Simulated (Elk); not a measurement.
# GaN: which peaks come from the k-mesh?

GaN (space group F4̄3m, No. 216); a = 4.507 Å. Two runs with PBEsol in Elk differ in the mesh of k-points alone. The plot shows ε₂, with Lorentzian lines of 0.20 eV full width.

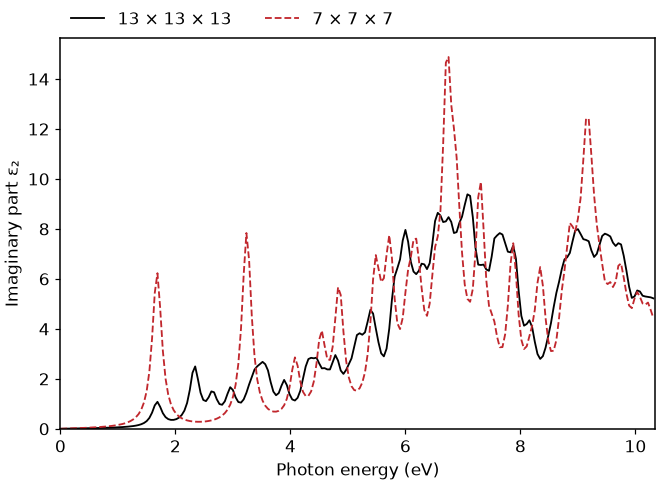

The two curves differ by up to 43 % of the tallest peak. The coarse mesh has peaks at 1.7, 3.2, 4.1 and 4.8 eV where the fine one gives less than two thirds of the height. With few points each transition shows as a line of its own, so such peaks belong largely to the sampling, not to the crystal. The finer curve still shows ripples too, so it isn't settled either. The dielectric constant ε∞ changes as well, from 6.68 to 6.14.

Values given without a source come from calculations.

Measured cost of this study's runs, whether or not they are used above (Elk, PBEsol, LAPW, GaN, 2 atoms), all on 4 threads of Arm Neoverse V1, shared host:

| run | k-mesh | wall time |
| --- | --- | --- |
| SCF | 13×13×13 | 26 s |
| independent-particle spectrum | 13×13×13 | 1.8 s |
| SCF | 7×7×7 | 5.7 s |
| independent-particle spectrum | 7×7×7 | 0.45 s |

Each time is that of one step. Some steps read the files of earlier runs, which need not all be listed here.
